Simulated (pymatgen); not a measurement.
# X-ray and neutron powder patterns of Cs₂CrCl₄

Cs₂CrCl₄ in the tetragonal space group I4/mmm; a = 5.108 Å and c = 16.820 Å (computed by DFT). The two patterns below are simulations from the same structure, for Ag Kα radiation (0.5609 Å) and neutrons of 1 Å (without magnetic scattering). The axis d doesn’t depend on the wavelength, so lines of the same planes stand at the same place.

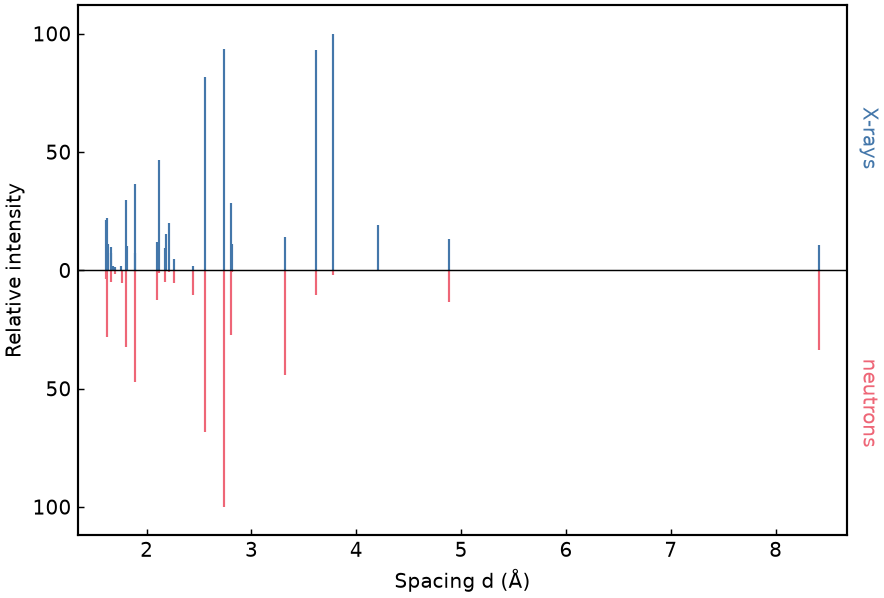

In the range that both cover, (103) (d = 3.776 Å) is the strongest line with X-rays and (114) (d = 2.740 Å) with neutrons. (112) goes from 14 % with X-rays to 44 % with neutrons. (103) goes from 100 % with X-rays to 2 % with neutrons. X-rays scatter from electrons, so Cs with 55 of them outweighs Cl with 17, and the atoms' scattering falls off towards small d. Neutrons scatter from nuclei, without such a fall-off, and with scattering lengths that have nothing to do with the number of electrons: 5.4 fm for Cs, 3.6 fm for Cr and 9.6 fm for Cl. The X-ray pattern was computed with the atoms at rest, the neutron pattern with B factors of 0.9 to 1.2 Å². Both patterns are scaled to their strongest line in the range shown; lines under about 1 % are missing. The structure is taken as given: this run doesn't tell whether it is the form that the compound takes at room conditions.

Wall times of the underlying runs (pymatgen, Cs2CrCl4), all on 1 thread of AMD EPYC 9R45 (Zen 5), shared host:

| run | wall time |
| --- | --- |
| X-ray powder pattern | 1.8 s |
| neutron powder pattern | 1.7 s |
